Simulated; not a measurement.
## GeNaH₃S: single-point calculation

The run: single-point calculation of GeNaH₃S. Method and program: RKS B3LYP-D4/def2-TZVPP.

The geometry is a minimum found at another level. The geometry comes from this level: PBE0-D4/def2-TZVP.

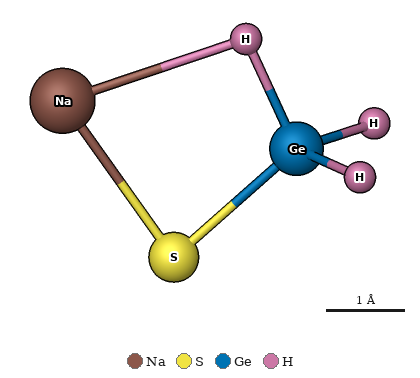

Figure 1. The structure (ball-and-stick view, seen at a tilt). Sticks mark near contacts. Bond lengths as drawn: Ge–H 1.55 to 1.59 Å, Ge–S 2.17 Å, H–Na 2.52 Å and Na–S 2.51 Å.

## The input
```yaml
crystal:
  periodic: [false, false, false]
  atoms:
    - {symbol: Na, position_ang: [0.168464, -1.500264, 1.976623]}
    - {symbol: S, position_ang: [1.163079, -1.425208, -0.324681]}
    - {symbol: Ge, position_ang: [-0.053972, 0.361339, -0.446551]}
    - {symbol: H, position_ang: [-1.178785, 0.323635, -1.505925]}
    - {symbol: H, position_ang: [0.728244, 1.682147, -0.627194]}
    - {symbol: H, position_ang: [-0.827030, 0.558341, 0.927718]}
basis:
  gaussian: {orbitals: def2-TZVPP}
hamiltonian: {xc: {name: B3LYP}, dispersion: d4}
```

Command:
```bash
dft run in.yaml --threads 2 --pin off --events-out ev --progress --plain --max-ram 4352MiB
```

## The program's output
```
Functional definition: B3LYP
  name "B3LYP"
  cite "Stephens, Devlin, Chabalowski & Frisch, J. Phys. Chem. 98, 11623 (1994) doi:10.1021/j100096a001"
  cite "Becke, Phys. Rev. A 38, 3098 (1988) doi:10.1103/PhysRevA.38.3098"
  cite "Lee, Yang & Parr, Phys. Rev. B 37, 785 (1988) doi:10.1103/PhysRevB.37.785"
  cite "Vosko, Wilk & Nusair, Can. J. Phys. 58, 1200 (1980) doi:10.1139/p80-159"
  parameter a0 = 0.2
  parameter ax = 0.72
  parameter ac = 0.81
  exchange = (1 - a0 - ax)*slater_x + ax*b88_x + a0*exact_x
  correlation = (1 - ac)*vwn_rpa_c + ac*lyp_c
1139 factors; their error is unknown
mean field evaluation 1: about -71820.1927 eV, gradient 3.2e1 eV
mean field evaluation 2: about -71815.1577 eV, gradient 5.2e1 eV
mean field evaluation 4: about -71822.5564 eV, gradient 2.5e0 eV
mean field evaluation 8: about -71822.5680 eV, gradient 6.1e-2 eV
mean field -71822.80889149 eV, -2639.4395435137 hartree, gradient 7.9e-5 eV, S^2 0.000000; 0 other end points of the search recorded, 0 dependent functions left out
reference -71822.80919327 eV, -2639.4395546040 hartree; 31, 31 occupied and 133, 133 virtual orbitals, 1139 factors
Total energy: -71823.02710009 eV, -2639.4475625321 hartree
```

## Results in brief

```json
{"quantity": "outcome", "value": "converged"}
{"quantity": "total energy", "value": "−71823.0271 eV"}
{"quantity": "mean-field energy", "value": "−71822.8092 eV"}
{"quantity": "dispersion energy", "value": "−0.2179 eV"}
{"quantity": "SCF solution under orbital rotations", "value": "stable"}
{"quantity": "hardware", "value": "2 threads of Arm Neoverse V1, 23 GiB of memory available, shared host"}
{"quantity": "wall time", "value": "3.3 s (CPU time 6.4 s)"}
{"quantity": "peak memory", "value": "0.4 GiB"}
```
